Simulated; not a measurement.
# KSrRe4: one candidate of a structure search, part 2 of 4

Aim: relax a trial structure of KSrRe4 and see where it ends.

DFT PBE, scalar-relativistic, plane waves, PAW. The steps go on from the part before.

**3. A loose first relaxation**

Contents of input.yaml:

```yaml
crystal:
  lattice:
    - [3.997564, 0.0, 0.0]
    - [0.0, 3.997564, 0.0]
    - [0.0, 0.0, 6.79732025]
  atoms:
    - { symbol: K, position: [0.5, 0.5, 0.5] }
    - { symbol: Sr, position: [0.0, 0.0, 0.0] }
    - { symbol: Re, position: [0.0, 0.0, 0.605331] }
    - { symbol: Re, position: [0.5, 0.5, 0.105666] }
    - { symbol: Re, position: [0.5, 0.5, 0.894334] }
    - { symbol: Re, position: [0.0, 0.0, 0.394669] }
basis:
  ecutwfc: 420
kpoints:
  mp_grid: { grid: [4, 4, 4] }
hamiltonian:
  xc: pbe
scf:
  occupations: { method: gaussian, width: 0.1 }
  lower_state_search: "off"
output:
  forces: true
  stress: true
  eigenvalues: true
relax:
  adjacent_minimum: "off"
  f_tol: 0.04
  max_steps: 70
  cell: { stress_tol: 0.4 }
```

Run with:

```bash
dft run input.yaml --threads 1 --pin off --max-ram 2560MiB --backend cpu --events-out ev --progress --plain --runs-dir out
```

Output:

```text
Warning: RAYON_NUM_THREADS=1 ignored (pool sized by the plan → 1); use --threads N
Engine: dft, x86_64-unknown-linux-gnu
Pseudopotentials: kind: paw
Pseudopotential: K, paw, valence charge 9, recommended cutoff 420 eV (normal), K.paw
Pseudopotential: Sr, paw, valence charge 10, recommended cutoff 420 eV (normal), Sr.paw
Pseudopotential: Re, paw, valence charge 15, recommended cutoff 420 eV (normal), Re.paw
Functional definition: PBE
  parameter kappa = 0.804
  parameter beta = 0.06672455060314922
  exchange = pbe_x(kappa = kappa, mu = beta*pi^2/3)
  correlation = pbe_c(beta = beta)
Crystal: 6 atoms, lattice volume = 108.625 Å³
Basis set: ecut = 420 eV, 2127 PW (Γ), exchange–correlation on 54×54×96 points (8 copies of the dense FFT grid, shifted against one another)
Bands: 48, of which v1, the nominal top of the filled ones, is band 40 counted from 1 (39 counted from 0)
Symmetry: 16 space group operations
Space group: P4/mmm (ITA 123), of the structure as read, at distance tolerance 4.8e-5 Å
k-points: 18 of 64
Non-local potential: K, projectors of the file, l = 0: 3, l = 1: 2, l = 2: 2
Non-local potential: Sr, projectors of the file, l = 0: 3, l = 1: 2, l = 2: 2
Non-local potential: Re, projectors of the file, l = 0: 3, l = 1: 2, l = 2: 2, l = 3: 1
PAW form: soft (Blöchl's): semilocal exchange-correlation on the pseudo side does not see the compensation charge
PAW one-centre angular grid: K, 110 points (default); XC on 64 Gauss nodes
PAW one-centre angular grid: Sr, 110 points (default); XC on 64 Gauss nodes
PAW one-centre angular grid: Re, 590 points (default); XC on 64 Gauss nodes
Initial density: superposition of atomic densities (neutral atoms: chi_scale 0, normalization atom), corrected by the library's trained network
Initial wavefunctions: pseudopotential atomic-orbital guess
Functional: x = pbe(κ = 0.804, μ = 0.2195149727645171), c = pbe(β = 0.06672455060314922)
SCF iter   1: F=—  HF=-48835.060081 eV  |F-HF|=—  |Δ(HF+E_count)|=         —  Δρ=1.26e0  dr2=7.68e2  ethr=1.77e-3  ⟨swp⟩=11.8  Hψ=5070  notcnv=0  defer=2
preconditioner: auto → LDOS  [metal: Δε(μ)=0.030 eV  Ē_g=11.390 eV  σ=0.100 eV  W_gap=0.17  n_scr=36 (ndim 8)  ℏωp=24.9 eV  f_vac=0.195  D(μ)=4.33/eV (n_scr^D=36)  β→1.0]
SCF iter   2: F=—  HF=-48502.511829 eV  |F-HF|=—  |Δ(HF+E_count)|=    3.33e2  Δρ=4.48e-1  dr2=1.57e2  ethr=1.77e-3  ⟨swp⟩=10.6  Hψ=5728  notcnv=0  defer=47
SCF iter   3: F=—  HF=-48473.121702 eV  |F-HF|=—  |Δ(HF+E_count)|=    2.94e1  Δρ=1.08e-1  dr2=1.47e1  ethr=1.77e-3  ⟨swp⟩=7.8  Hψ=3774  notcnv=0  defer=55
SCF iter   4: F=—  HF=-48471.403695 eV  |F-HF|=—  |Δ(HF+E_count)|=    1.72e0  Δρ=3.86e-2  dr2=3.80e0  ethr=1.77e-3  ⟨swp⟩=5.1  Hψ=2242  notcnv=0  defer=51
SCF iter   5: F=—  HF=-48470.807586 eV  |F-HF|=—  |Δ(HF+E_count)|=   5.96e-1  Δρ=1.56e-2  dr2=6.81e-1  ethr=1.77e-3  ⟨swp⟩=3.9  Hψ=1860  notcnv=0  defer=47
SCF iter   6: F=—  HF=-48470.741449 eV  |F-HF|=—  |Δ(HF+E_count)|=   6.61e-2  Δρ=3.99e-3  dr2=3.29e-2  ethr=8.62e-4  ⟨swp⟩=3.3  Hψ=1172  notcnv=0  defer=45
SCF iter   7: F=—  HF=-48470.738622 eV  |F-HF|=—  |Δ(HF+E_count)|=   2.83e-3  Δρ=9.21e-4  dr2=1.27e-3  ethr=4.16e-5  ⟨swp⟩=3.7  Hψ=1796  notcnv=0  defer=39
SCF iter   8: F=—  HF=-48470.738735 eV  |F-HF|=—  |Δ(HF+E_count)|=   1.13e-4  Δρ=2.64e-4  dr2=9.10e-5  ethr=1.61e-6  ⟨swp⟩=2.1  Hψ=1119  notcnv=0  defer=39
SCF iter   9: F=—  HF=-48470.737611 eV  |F-HF|=—  |Δ(HF+E_count)|=   1.12e-3  Δρ=8.69e-5  dr2=1.10e-5  ethr=1.15e-7  ⟨swp⟩=2.0  Hψ=1457  notcnv=0  defer=39
SCF iter  10: F=—  HF=-48470.737611 eV  |F-HF|=—  |Δ(HF+E_count)|=   3.63e-7  Δρ=2.49e-5  dr2=8.47e-7  ethr=1.40e-8  ⟨swp⟩=2.0  Hψ=1443  notcnv=0  defer=39
SCF iter  11: F=-48470.737611 eV  HF=-48470.737611 eV  |F-HF|=7.10e-9  |Δ(HF+E_count)|=   9.84e-8  Δρ=6.24e-6  dr2=5.07e-8  ethr=1.27e-10  ⟨swp⟩=15.2  Hψ=5010  notcnv=0
SCF 1 converged in 11 iterations: F = -48470.737611 eV  dr2 = 5.07e-8
relax step   1: F+E_penalty+E_count = -48470.73761079 eV  Δ(F+E_penalty+E_count) = +0.000e0 eV  max|allowed force component| = 1.831e2 eV/Å  Δτ_max = 0.0000 Å  P = +291.430 GPa  Ω = 108.625 Å³  (11 SCF iters, dr2 threshold 1.00e-7 eV, accepted)
Crystal: 6 atoms, lattice volume = 111.846 Å³
Basis set: ecut = 420 eV, 2167 PW (Γ), exchange–correlation on 54×54×96 points (8 copies of the dense FFT grid, shifted against one another)
Initial density: handed on by an earlier stage of this run
Initial wavefunctions: those handed on with the density
SCF iter   1: F=—  HF=-48535.979270 eV  |F-HF|=—  |Δ(HF+E_count)|=         —  Δρ=4.90e-2  dr2=3.35e0  ethr=3.10e-3  ⟨swp⟩=8.6  Hψ=4034  notcnv=0
preconditioner: auto → Kerker (q_TF=auto, 2.575 Å⁻¹)  [metal: Δε(μ)=0.052 eV  Ē_g=8.689 eV  σ=0.100 eV  W_gap=0.27  n_scr=36 (ndim 8)  ℏωp=23.0 eV  f_vac=0.000  D(μ)=3.42/eV (n_scr^D=20)]
SCF iter   2: F=—  HF=-48535.079795 eV  |F-HF|=—  |Δ(HF+E_count)|=   8.99e-1  Δρ=2.43e-2  dr2=8.85e-1  ethr=3.10e-3  ⟨swp⟩=2.8  Hψ=1522  notcnv=0  defer=48
SCF iter   3: F=—  HF=-48534.783035 eV  |F-HF|=—  |Δ(HF+E_count)|=   2.97e-1  Δρ=4.55e-3  dr2=4.08e-2  ethr=1.12e-3  ⟨swp⟩=3.0  Hψ=1527  notcnv=0  defer=48
SCF iter   4: F=—  HF=-48534.774872 eV  |F-HF|=—  |Δ(HF+E_count)|=   8.16e-3  Δρ=1.06e-3  dr2=2.62e-3  ethr=5.16e-5  ⟨swp⟩=2.4  Hψ=1356  notcnv=0  defer=44
SCF iter   5: F=—  HF=-48534.774770 eV  |F-HF|=—  |Δ(HF+E_count)|=   1.02e-4  Δρ=3.48e-4  dr2=1.91e-4  ethr=3.32e-6  ⟨swp⟩=2.1  Hψ=1097  notcnv=0  defer=44
SCF iter   6: F=—  HF=-48534.774750 eV  |F-HF|=—  |Δ(HF+E_count)|=   2.02e-5  Δρ=9.96e-5  dr2=2.03e-5  ethr=2.41e-7  ⟨swp⟩=2.0  Hψ=1083  notcnv=0  defer=44
SCF iter   7: F=—  HF=-48534.774749 eV  |F-HF|=—  |Δ(HF+E_count)|=   4.41e-7  Δρ=2.13e-5  dr2=9.41e-7  ethr=2.57e-8  ⟨swp⟩=2.0  Hψ=1064  notcnv=0  defer=44
SCF iter   8: F=-48534.774749 eV  HF=-48534.774749 eV  |F-HF|=1.34e-8  |Δ(HF+E_count)|=   4.30e-8  Δρ=5.17e-6  dr2=4.87e-8  ethr=7.59e-10  ⟨swp⟩=10.9  Hψ=3522  notcnv=0
SCF 2 converged in 8 iterations: F = -48534.774749 eV  dr2 = 4.87e-8
relax step   2: F+E_penalty+E_count = -48534.77474914 eV  Δ(F+E_penalty+E_count) = -6.404e1 eV  max|allowed force component| = 1.904e1 eV/Å  Δτ_max = 0.1951 Å  P = +58.126 GPa  Ω = 111.846 Å³  energy of the carried Pulay correction = -6.228e-3 eV  (8 SCF iters, dr2 threshold 6.00e-7 eV, accepted)
Crystal: 6 atoms, lattice volume = 128.330 Å³
Basis set: ecut = 420 eV, 2477 PW (Γ), exchange–correlation on 54×54×96 points (8 copies of the dense FFT grid, shifted against one another)
iter 1 solved again at ethr=2.15e-4 eV; its pass at ethr=3.10e-3 eV (dr2=1.69e-1 eV) is discarded
SCF iter   1: F=—  HF=-48538.453775 eV  |F-HF|=—  |Δ(HF+E_count)|=         —  Δρ=7.76e-3  dr2=1.68e-1  ethr=2.15e-4  ⟨swp⟩=1.0  Hψ=3816  notcnv=0
preconditioner: auto → Kerker (q_TF=auto, 2.516 Å⁻¹)  [metal: Δε(μ)=0.042 eV  Ē_g=7.995 eV  σ=0.100 eV  W_gap=0.23  n_scr=36 (ndim 8)  ℏωp=21.5 eV  f_vac=0.000  D(μ)=4.17/eV (n_scr^D=36)]
SCF iter   2: F=—  HF=-48538.430567 eV  |F-HF|=—  |Δ(HF+E_count)|=   2.32e-2  Δρ=4.87e-3  dr2=7.58e-2  ethr=2.12e-4  ⟨swp⟩=1.0  Hψ=864  notcnv=0
SCF iter   3: F=—  HF=-48538.413229 eV  |F-HF|=—  |Δ(HF+E_count)|=   1.73e-2  Δρ=1.00e-3  dr2=3.22e-3  ethr=9.60e-5  ⟨swp⟩=2.0  Hψ=1142  notcnv=0
SCF iter   4: F=—  HF=-48538.412686 eV  |F-HF|=—  |Δ(HF+E_count)|=   5.42e-4  Δρ=2.42e-4  dr2=2.49e-4  ethr=4.08e-6  ⟨swp⟩=2.0  Hψ=1107  notcnv=0
SCF iter   5: F=—  HF=-48538.412748 eV  |F-HF|=—  |Δ(HF+E_count)|=   6.18e-5  Δρ=8.52e-5  dr2=1.22e-5  ethr=3.15e-7  ⟨swp⟩=2.0  Hψ=1146  notcnv=0
SCF iter   6: F=—  HF=-48538.412749 eV  |F-HF|=—  |Δ(HF+E_count)|=   8.69e-7  Δρ=1.88e-5  dr2=7.71e-7  ethr=1.55e-8  ⟨swp⟩=2.1  Hψ=1144  notcnv=0
SCF iter   7: F=-48538.412749 eV  HF=-48538.412749 eV  |F-HF|=5.70e-8  |Δ(HF+E_count)|=   4.58e-8  Δρ=6.31e-6  dr2=1.12e-7  ethr=7.59e-10  ⟨swp⟩=6.3  Hψ=3339  notcnv=0
SCF 3 converged in 7 iterations: F = -48538.412749 eV  dr2 = 1.12e-7
relax step   3: F+E_penalty+E_count = -48538.41274902 eV  Δ(F+E_penalty+E_count) = -3.638e0 eV  max|allowed force component| = 1.176e1 eV/Å  Δτ_max = 0.0096 Å  P = +27.951 GPa  Ω = 128.330 Å³  energy of the carried Pulay correction = -3.546e-2 eV  (7 SCF iters, dr2 threshold 6.00e-7 eV, accepted)
[... from here on, the SCF cycles and remarks between the steps are left out ...]
relax step   4: F+E_penalty+E_count = -48540.38908117 eV  Δ(F+E_penalty+E_count) = -1.976e0 eV  max|allowed force component| = 5.774e0 eV/Å  Δτ_max = 0.0026 Å  P = +12.152 GPa  Ω = 137.152 Å³  energy of the carried Pulay correction = -4.951e-2 eV  (7 SCF iters, dr2 threshold 6.00e-7 eV, accepted)
relax step   5: F+E_penalty+E_count = -48541.07853714 eV  Δ(F+E_penalty+E_count) = -6.895e-1 eV  max|allowed force component| = 2.130e0 eV/Å  Δτ_max = 0.0077 Å  P = +2.830 GPa  Ω = 143.446 Å³  energy of the carried Pulay correction = -5.894e-2 eV  (6 SCF iters, dr2 threshold 6.00e-7 eV, accepted)
relax step   6: F+E_penalty+E_count = -48541.18104113 eV  Δ(F+E_penalty+E_count) = -1.025e-1 eV  max|allowed force component| = 9.328e-1 eV/Å  Δτ_max = 0.0072 Å  P = +0.028 GPa  Ω = 144.419 Å³  energy of the carried Pulay correction = -6.035e-2 eV  (6 SCF iters, dr2 threshold 6.00e-7 eV, accepted)
relax step   7: F+E_penalty+E_count = -48541.23543338 eV  Δ(F+E_penalty+E_count) = -5.439e-2 eV  max|allowed force component| = 4.994e-1 eV/Å  Δτ_max = 0.0165 Å  P = +0.104 GPa  Ω = 140.989 Å³  energy of the carried Pulay correction = -5.531e-2 eV  (6 SCF iters, dr2 threshold 6.00e-7 eV, accepted)
relax step   8: F+E_penalty+E_count = -48541.25982277 eV  Δ(F+E_penalty+E_count) = -2.439e-2 eV  max|allowed force component| = 1.489e-1 eV/Å  Δτ_max = 0.0312 Å  P = +0.020 GPa  Ω = 137.004 Å³  energy of the carried Pulay correction = -4.928e-2 eV  (6 SCF iters, dr2 threshold 6.00e-7 eV, accepted)
relax step   9: F+E_penalty+E_count = -48541.26289156 eV  Δ(F+E_penalty+E_count) = -3.069e-3 eV  max|allowed force component| = 3.438e-2 eV/Å  Δτ_max = 0.0078 Å  P = +0.129 GPa  Ω = 137.268 Å³  energy of the carried Pulay correction = -4.968e-2 eV  (6 SCF iters, dr2 threshold 6.00e-7 eV, accepted)
relax step  10: F+E_penalty+E_count = -48541.30836905 eV  Δ(F+E_penalty+E_count) = -4.548e-2 eV  max|allowed force component| = 2.830e-2 eV/Å  Δτ_max = 0.0000 Å  P = +0.448 GPa  Ω = 137.268 Å³  stress off target by 1.04e0 GPa  SCF on the basis re-selected at this cell (its energy is not comparable with the rows above)  (6 SCF iters)
relax step  11: F+E_penalty+E_count = -48541.31032196 eV  Δ(F+E_penalty+E_count) = -1.953e-3 eV  max|allowed force component| = 1.226e-2 eV/Å  Δτ_max = 0.0064 Å  P = -0.002 GPa  Ω = 138.743 Å³  energy of the carried Pulay correction = -5.689e-4 eV  (6 SCF iters, dr2 threshold 6.00e-7 eV, accepted)
iter 1 solved again at ethr=1.10e-6 eV; its pass at ethr=3.10e-3 eV (dr2=8.70e-4 eV) is discarded
SCF iter   1: F=—  HF=-48541.310773 eV  |F-HF|=—  |Δ(HF+E_count)|=         —  Δρ=2.76e-5  dr2=1.44e-7  ethr=1.10e-6  ⟨swp⟩=3.1  Hψ=5514  notcnv=0
eigensolver tolerance schedule: the retry pair's looser diagonalisation over-reported the residual by 6058.39 of it (diagonalisation noise at an unbounded share of the residual, at the tolerance the schedule requests for it); recorded, not acted on — ethr = c·dr2/N_el stays at c = 1.0e-1
preconditioner: auto → Kerker (q_TF=auto, 2.484 Å⁻¹)  [metal: Δε(μ)=0.019 eV  Ē_g=7.029 eV  σ=0.100 eV  W_gap=0.11  n_scr=38 (ndim 8)  ℏωp=20.7 eV  f_vac=0.000  D(μ)=6.93/eV (n_scr^D=58)]
SCF iter   2: F=—  HF=-48541.310759 eV  |F-HF|=—  |Δ(HF+E_count)|=   1.39e-5  Δρ=1.44e-5  dr2=3.89e-8  ethr=1.82e-10  ⟨swp⟩=3.5  Hψ=2243  notcnv=0
iter 3 did not close the SCF: its close was put off for the readings that it lacked (scf_convergence_deferred on its scf_iter line)
SCF iter   3: F=-48541.310760 eV  HF=-48541.310760 eV  |F-HF|=5.18e-8  |Δ(HF+E_count)|=   5.44e-7  Δρ=4.37e-6  dr2=3.53e-9  ethr=4.93e-11  ⟨swp⟩=3.0  Hψ=1579  notcnv=0
iter 4 did not close the SCF: its close was put off for the readings that it lacked (scf_convergence_deferred on its scf_iter line)
SCF iter   4: F=-48541.310760 eV  HF=-48541.310760 eV  |F-HF|=2.18e-11  |Δ(HF+E_count)|=   5.25e-8  Δρ=3.20e-7  dr2=1.29e-10  ethr=4.47e-12  ⟨swp⟩=2.1  Hψ=1437  notcnv=0
iter 5 did not close the SCF: its close was put off for the readings that it lacked (scf_convergence_deferred on its scf_iter line)
SCF iter   5: F=-48541.310760 eV  HF=-48541.310760 eV  |F-HF|=1.46e-11  |Δ(HF+E_count)|=  2.18e-11  Δρ=9.34e-8  dr2=1.68e-11  ethr=1.00e-12  ⟨swp⟩=1.0  Hψ=864  notcnv=0
iter 6 did not close the SCF: its close was put off for the readings that it lacked (scf_convergence_deferred on its scf_iter line)
SCF iter   6: F=-48541.310760 eV  HF=-48541.310760 eV  |F-HF|=0.00e0  |Δ(HF+E_count)|=  1.46e-11  Δρ=2.11e-8  dr2=1.61e-12  ethr=1.00e-12  ⟨swp⟩=1.0  Hψ=864  notcnv=0
SCF iter   7: F=-48541.310760 eV  HF=-48541.310760 eV  |F-HF|=7.28e-12  |Δ(HF+E_count)|=  7.28e-12  Δρ=1.06e-8  dr2=5.25e-13  ethr=1.00e-12  ⟨swp⟩=1.0  Hψ=1800  notcnv=0
SCF 12 converged in 7 iterations: F = -48541.310760 eV  dr2 = 5.25e-13
relax step  12: F+E_penalty+E_count = -48541.31076009 eV  Δ(F+E_penalty+E_count) = -4.381e-4 eV  max|allowed force component| = 1.231e-2 eV/Å  Δτ_max = 0.0000 Å  P = -0.003 GPa  Ω = 138.743 Å³  stress off target by 1.36e-1 GPa  SCF on the basis re-selected at this cell (its energy is not comparable with the rows above)  (7 SCF iters)
basis re-selected at this cell: Δ(F+E_penalty+E_count) = -4.381e-4 eV, ΔP = -0.001 GPa vs the last step (what re-selecting the basis moved, of the pressure what is left beyond the Pulay correction that the steps carried, after the strain that the cell walked since its last selection, with what the two solves' SCF thresholds leave and, on support functions, any second-order correction that the steps lacked; it is no measure of the basis error at this ecutwfc). This SCF's stress stands 1.36e-1 GPa from its target on what of the cell is left free (relax.cell.stress_tol is 4.00e-1 GPa) and its largest allowed force component is 1.23e-2 eV/Å (relax.f_tol is 4.00e-2 eV/Å): within both
SCF converged after 7 iterations
Free energy (F): -48541.310760 eV
Harris-Foulkes:  -48541.310760 eV  (|F-HF|=7.28e-12)
Internal energy: -48541.276091 eV  (E = F + TS)
E sigma→0 (E₀):  -48541.293426 eV
Entropy (-TS):   -0.034669 eV (-5.778 meV/atom)
Fermi energy:    12.778752 eV
--- Per-component energies (eV) ---
  E_band       = -1002.637746
  E_kinetic    = 2649.753776
  E_local      = -6313.402584  (includes V_loc(G=0)·N_el)
  E_nonlocal   = 433.828877
  E_hartree    = 2201.340260
  E_xc         = -1910.233884
  E_vxc        = -1525.290792  (∫ρ·V_xc dr)
  E_paw        = -38118.669299  (= ΣΔE_a)
  E_vpaw       = -650.207225  (= ΣTr[D̂ρ^β])
  E_aug_tail   = -0.000307  (compensation charges beyond the density's cutoff)
  E_ewald      = -7483.892929
  E_smearing   = -0.034669  (= −TS)
  E_closure    = -0.000000  (closes the sum)
  Σ components = -48541.310760   (vs F -48541.310760, Δ=0.00e0)
--- Forces (eV/Å), atoms counted from 1 ---
  atom   1  K     -0.00000000    -0.00000000     0.00000000
  atom   2  Sr     0.00000000     0.00000000     0.00000000
  atom   3  Re     0.00000000     0.00000000    -0.01231179
  atom   4  Re    -0.00000000     0.00000000    -0.00218167
  atom   5  Re     0.00000000     0.00000000     0.00218167
  atom   6  Re     0.00000000     0.00000000     0.01231179
  max |Σ_I F_I| component: 1.73e-18 eV/Å
--- Stress (GPa, compression-positive) ---
       -0.072454      -0.000000       0.000000
       -0.000000      -0.072454      -0.000000
        0.000000      -0.000000       0.135978
  P = ⅓ Tr σ = -0.0030 GPa (-0.030 kbar)
--- Band table (eV; the first three rows and the last of 18) ---
  k-point 0: bands = ["-67.1347", "-67.0983", "-66.8633", "-66.8379", "-30.3887", "-30.1485", "-28.9226", "-28.9226", "-28.8787", "-28.8787", "-28.6421", "-28.6421", "-28.5968", "-28.5968", "-28.2247", "-28.1198", "-21.1834", "-16.7802", "-3.7388", "-3.2368", "-3.2368", "-0.8157", "-0.3050", "-0.3050", "6.8732", "8.8466", "9.6677", "9.7634", "9.7737", "9.7737", "9.8700", "10.0957", "10.3516", "10.3516", "10.8617", "11.2621", "11.4708", "12.1810", "12.2945", "12.7646", "12.7646", "13.3736", "13.4652", "13.9800", "14.6442", "14.6442", "15.3008", "15.9076"]
  k-point 1: bands = ["-67.1347", "-67.0984", "-66.8633", "-66.8379", "-30.3882", "-30.1486", "-28.9193", "-28.9193", "-28.8833", "-28.8833", "-28.6374", "-28.6374", "-28.6004", "-28.6004", "-28.2242", "-28.1212", "-21.1823", "-16.7795", "-3.7530", "-3.2367", "-3.2367", "-0.8346", "-0.3048", "-0.3048", "7.1419", "8.7847", "9.1375", "9.7989", "9.7989", "9.8618", "9.9126", "10.2057", "10.2057", "10.7252", "10.9466", "11.0643", "11.6978", "12.0899", "12.8403", "13.1222", "13.1535", "13.1535", "13.2777", "13.8267", "14.3132", "14.5463", "14.5463", "15.1835"]
  k-point 2: bands = ["-67.1346", "-67.0984", "-66.8632", "-66.8379", "-30.3877", "-30.1486", "-28.9147", "-28.9147", "-28.8890", "-28.8890", "-28.6316", "-28.6316", "-28.6050", "-28.6050", "-28.2238", "-28.1227", "-21.1811", "-16.7788", "-3.7672", "-3.2365", "-3.2365", "-0.8533", "-0.3045", "-0.3045", "7.7032", "8.0083", "9.6142", "9.7670", "9.8569", "9.8569", "10.0422", "10.0422", "10.0554", "10.3491", "11.1104", "11.3780", "12.2384", "12.3232", "12.7263", "12.8167", "13.3569", "13.4606", "13.5670", "13.9600", "13.9600", "13.9700", "13.9700", "14.5101"]
  k-point 17: bands = ["-67.1345", "-67.0983", "-66.8632", "-66.8379", "-30.3869", "-30.1475", "-28.9198", "-28.9198", "-28.8943", "-28.8943", "-28.6344", "-28.6344", "-28.6078", "-28.6078", "-28.2234", "-28.1223", "-21.1671", "-16.7634", "-3.7263", "-3.3905", "-3.3905", "-0.8055", "-0.4560", "-0.4560", "9.3277", "9.3655", "9.5178", "9.5178", "9.7140", "9.7140", "10.3832", "10.6453", "10.8479", "11.1097", "12.3971", "12.3971", "12.4038", "12.4038", "12.5111", "12.5137", "13.1054", "13.2281", "13.5744", "13.6527", "13.8176", "13.9486", "14.5919", "15.1577"]
--- Relaxed structure (10 steps of the walk, 10 accepted, 2 SCFs on fresh bases) ---
  F+E_penalty+E_count = -48541.31076009 eV   max|allowed force component| = 1.231e-2 eV/Å   (the final SCF, on the basis selected at the relaxed cell)
  cell:  # Å, volume = 138.7432 Å³
    - [4.192904179270895, 1.1698523632771442e-33, 0.0]
    - [1.1698523632771442e-33, 4.192904179270895, 0.0]
    - [0.0, 0.0, 7.891904413084293]
  atoms:
    - { symbol: K, position: [0.49999999999999994, 0.49999999999999994, 0.5] }
    - { symbol: Sr, position: [-9.488160610108781e-34, 1.5206161722514931e-34, -7.018191557086366e-19] }
    - { symbol: Re, position: [-2.4903209995076492e-33, 1.6260561068832093e-34, 0.6377921613438551] }
    - { symbol: Re, position: [0.49999999999999994, 0.49999999999999994, 0.14079292484473863] }
    - { symbol: Re, position: [0.49999999999999994, 0.49999999999999994, 0.8592070751552614] }
    - { symbol: Re, position: [-2.0687685681101587e-33, -7.407234434531987e-34, 0.3622078386561446] }
```

It took 87 s on 1 thread of Intel Xeon Platinum 8259CL at 2.50GHz (Skylake/Cascade Lake), shared host; peak memory 0.5 GiB.

Step by step:

| step | E - E(step 1) (eV/cell) | largest force component (eV/Å) | pressure (GPa) | volume (Å³) |
| --- | --- | --- | --- | --- |
| 1 | 0.0000 | 183.1079 | 291.43 | 108.62 |
| 2 | -64.0371 | 19.0445 | 58.13 | 111.85 |
| 3 | -67.6751 | 11.7580 | 27.95 | 128.33 |
| 4 | -69.6515 | 5.7736 | 12.15 | 137.15 |
| 5 | -70.3409 | 2.1302 | 2.83 | 143.45 |
| 6 | -70.4434 | 0.9328 | 0.03 | 144.42 |
| 7 | -70.4978 | 0.4994 | 0.10 | 140.99 |
| 8 | -70.5222 | 0.1489 | 0.02 | 137.00 |
| 9 | -70.5253 | 0.0344 | 0.13 | 137.27 |
| 10 | -70.5708 | 0.0283 | 0.45 | 137.27 |
| 11 | -70.5727 | 0.0123 | 0.00 | 138.74 |
| 12 | -70.5731 | 0.0123 | 0.00 | 138.74 |

Step 1 is the start. Steps 10, 12 each repeat the geometry before them on a plane-wave basis chosen anew, so the energy can jump there without any move.

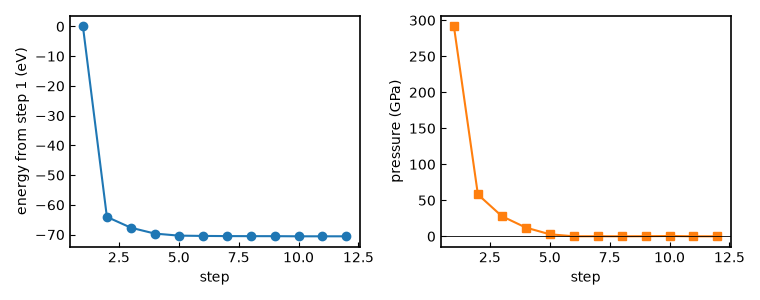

Energy and pressure along the relaxation.

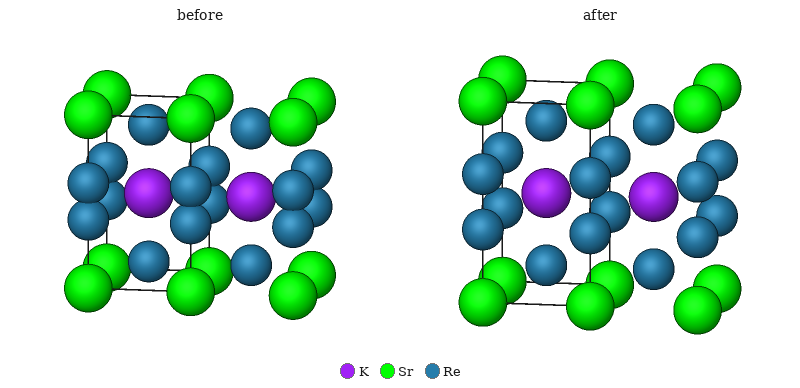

The structure before (left) and after (right) the relaxation, drawn at the same scale.

|  | before | after | change |
| --- | --- | --- | --- |
| a (Å) | 3.998 | 4.193 | +4.9 % |
| b (Å) | 3.998 | 4.193 | +4.9 % |
| c (Å) | 6.797 | 7.892 | +16.1 % |
| volume (Å³/atom) | 18.10 | 23.12 | +27.7 % |
| shortest distance (Å) | 1.432 | 2.175 | +51.9 % |
| space group (0.01 Å) | P4/mmm | P4/mmm | same |

The run keeps the 16 symmetry operations of the start, so it could not have lowered the symmetry.

(Continued in part 3 of 4.)
